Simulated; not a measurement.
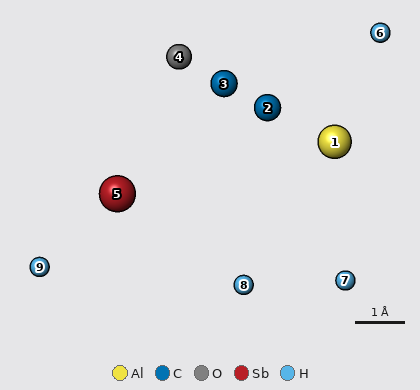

**Figure 1.** The structure (ball-and-stick view, seen at an oblique angle; atoms are numbered from 1 in the order of the input). Sticks are drawn by distance; a stretched bond gets none, so the picture shows separate pieces.

**Single-point calculation of C2H4AlOSb (charge −1)**

C2H4AlOSb, charge −1, multiplicity 2, computed with UKS revPBE/def2-mTZVP.

Some settings of this run were made unusual or wrong on purpose. The geometry comes from this level: PBE0-D4/def2-TZVP. Figures and captions count atoms from 1; the log counts them from 0 in places.

The input:
```yaml
crystal:
  periodic: [false, false, false]
  atoms:
    - {symbol: Al, position_ang: [-1.515070, 3.038500, -3.420331]}
    - {symbol: C, position_ang: [0.494354, 1.157193, -1.191352]}
    - {symbol: C, position_ang: [1.835107, -0.051764, 0.247530]}
    - {symbol: O, position_ang: [3.260650, -1.296203, 1.733163]}
    - {symbol: Sb, position_ang: [1.711471, -3.794044, 4.201918]}
    - {symbol: H, position_ang: [-0.251563, 4.997825, -5.300053]}
    - {symbol: H, position_ang: [-4.488149, 2.658918, -3.416423]}
    - {symbol: H, position_ang: [-0.272468, -5.058206, 1.982972]}
    - {symbol: H, position_ang: [-0.607093, -1.739522, 5.130259]}
basis:
  gaussian: {orbitals: def2-mTZVP}
total_charge: -1
magnetization: {spin_polarized: true, initial_magnetization: 1}
hamiltonian: {xc: {name: revPBE}}
output: {forces: true}
```

Run on 4 threads of Intel Xeon, 15 GiB of memory available, shared host.

Launch command:
```bash
dft run in.yaml --threads 4 --pin off --events-out ev --progress --plain --max-ram 10444MiB
```

The program's output:
```
Functional definition: revPBE
  name "revPBE"
  cite "Zhang & Yang, Phys. Rev. Lett. 80, 890 (1998) doi:10.1103/PhysRevLett.80.890"
  cite "Perdew, Burke & Ernzerhof, Phys. Rev. Lett. 77, 3865 (1996) doi:10.1103/PhysRevLett.77.3865"
  parameter kappa = 1.245
  parameter beta = 0.06672455060314922
  exchange = pbe_x(kappa = kappa, mu = beta*pi^2/3)
  correlation = pbe_c(beta = beta)
1299 factors; their error is unknown
mean field evaluation 1: about -17266.7281 eV, gradient 4.3e1 eV
mean field evaluation 2: about -16833.1232 eV, gradient 1.9e2 eV
mean field evaluation 4: about -17060.3933 eV, gradient 1.3e2 eV
mean field evaluation 8: about -17293.8689 eV, gradient 5.1e0 eV
mean field evaluation 16: about -17296.7551 eV, gradient 1.5e-1 eV
mean field evaluation 32: about -17296.7614 eV, gradient 1.0e-4 eV
mean field evaluation 64: about -17224.8158 eV, gradient 7.7e1 eV
mean field evaluation 96: about -17296.2596 eV, gradient 1.1e-1 eV
mean field evaluation 128: about -17295.7090 eV, gradient 5.5e0 eV
mean field evaluation 160: about -17296.7591 eV, gradient 3.9e-2 eV
mean field evaluation 192: about -17294.6332 eV, gradient 5.8e0 eV
mean field evaluation 224: about -17295.9330 eV, gradient 2.7e0 eV
mean field evaluation 256: about -17294.6900 eV, gradient 7.5e0 eV
mean field evaluation 288: about -17296.1150 eV, gradient 1.4e-5 eV
mean field -17296.76137385 eV, -635.6442563231 hartree, gradient 2.6e-6 eV, S^2 4.838525; 12 other end points of the search recorded, 0 dependent functions left out
the calculation of the forces begins
reference -17296.76147144 eV, -635.6442599094 hartree; 31, 30 occupied and 101, 102 virtual orbitals, 1299 factors
Total energy: -17296.76147144 eV, -635.6442599094 hartree
Atom 0 at    -1.515070     3.038500    -3.420331 Å, force    -0.193152     0.177427    -0.211024 eV/Å
Atom 1 at     0.494354     1.157193    -1.191352 Å, force     1.212167    -1.073323     1.280077 eV/Å
Atom 2 at     1.835107    -0.051764     0.247530 Å, force    -0.353980     0.344356    -0.407178 eV/Å
Atom 3 at     3.260650    -1.296203     1.733163 Å, force    -1.170113     0.894386    -1.084788 eV/Å
Atom 4 at     1.711471    -3.794044     4.201918 Å, force    -0.660424     0.247485    -0.330944 eV/Å
Atom 5 at    -0.251563     4.997825    -5.300053 Å, force    -0.330124    -0.529091     0.509043 eV/Å
Atom 6 at    -4.488149     2.658918    -3.416423 Å, force     0.795610     0.096153     0.004617 eV/Å
Atom 7 at    -0.272468    -5.058206     1.982972 Å, force     0.322884     0.189412     0.374312 eV/Å
Atom 8 at    -0.607093    -1.739522     5.130259 Å, force     0.377132    -0.346804    -0.134114 eV/Å
Dipole moment:     0.895022    -2.708026     2.973143 e Å
```

Outcome:

```json
{"quantity": "outcome", "value": "converged"}
{"quantity": "total energy", "value": "−17296.7615 eV"}
{"quantity": "⟨S²⟩", "value": "4.839"}
{"quantity": "SCF solution under orbital rotations", "value": "stable"}
{"quantity": "largest force (length of the vector)", "value": "2.064 eV/Å"}
{"quantity": "wall time", "value": "16 s (CPU time 57 s)"}
{"quantity": "peak memory", "value": "0.35 GiB"}
```

Diagnosis:

A setting was made wrong on purpose: the coordinates are scaled as if typed in the wrong unit. The run converged all the same; its numbers are those of the faulty input and shouldn't be used. ⟨S²⟩ is 4.84 against 0.75 for a pure state: the solution is spin-contaminated.
